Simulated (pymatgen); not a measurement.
# What a change of the lattice constants does to the lines of H₂SO₄

H₂SO₄, monoclinic, space group C2/c (No. 15), a = 8.131 Å, b = 4.767 Å, c = 8.633 Å and β = 111.1°. Kinematic patterns for X-rays of 0.5 Å, computed for this cell and for copies with all axes scaled by −2.0 % and +2.0 %.

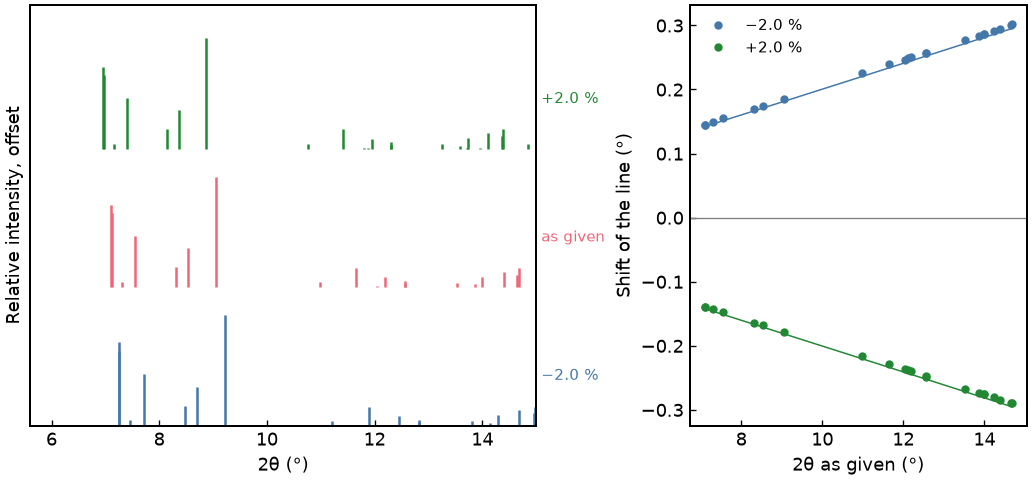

When every axis shrinks by 2.0 %, (110) at 7.10° moves by 0.14° and (114̄) at 14.67° by 0.30°. Differentiating Bragg's law gives Δ(2θ) = −2 tan θ · Δd/d (the curves on the right), so the same strain shifts lines at high angles most. That's why lattice constants are best taken from them.

Wall times of the underlying runs (pymatgen, X-ray powder pattern, H2SO4): 3 runs, 1.2 to 1.3 s each, on 1 thread of Arm Neoverse V2, shared host.
